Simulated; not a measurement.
# Electron bands of HfO₂ by PBEsol and r²SCAN

HfO₂ in the cubic space group Fm3̄m; a = 5.044 Å. The same cell and path were run with PBEsol and r²SCAN. Each set has its zero at its own valence-band top.

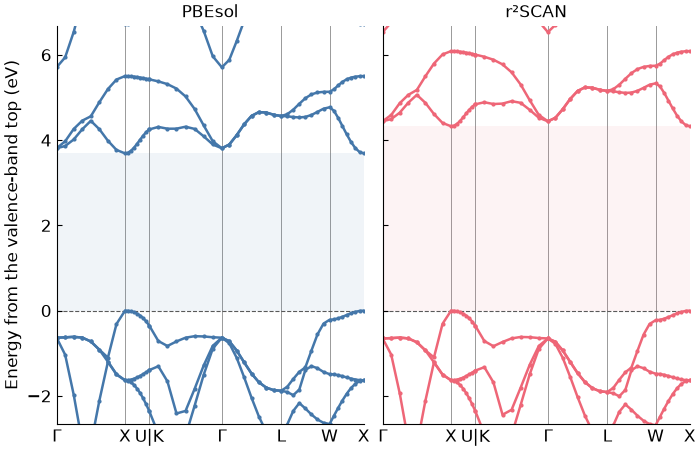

| functional | gap on the path (eV) | smallest vertical gap (eV) | valence top | conduction bottom |
| --- | --- | --- | --- | --- |
| PBEsol | 3.69 | 3.69 | X | X |
| r²SCAN | 4.32 | 4.32 | X | X |

r²SCAN gives the widest gap on this path, 4.32 eV, and PBEsol the narrowest, 3.69 eV: 0.63 eV apart. Both band edges stay at the same points. The run leaves out spin–orbit coupling, which for Hf splits and shifts bands noticeably. Pure HfO₂ takes this form only at high temperature.

Unless a measurement is named, the values are calculated.

What the underlying runs cost (SCF, dense-mesh levels and bands, from a saved state, HfO2, 3 atoms, k-mesh 6×6×6, cutoff 600 eV, dense mesh 18×18×18), all on 4 threads of Arm Neoverse V2, shared host:

| level | wall time |
| --- | --- |
| PBEsol | 2.8 s |
| r2SCAN | 3.9 s |

Each time is that of one step. Some steps read the files of earlier runs, which need not all be listed here.
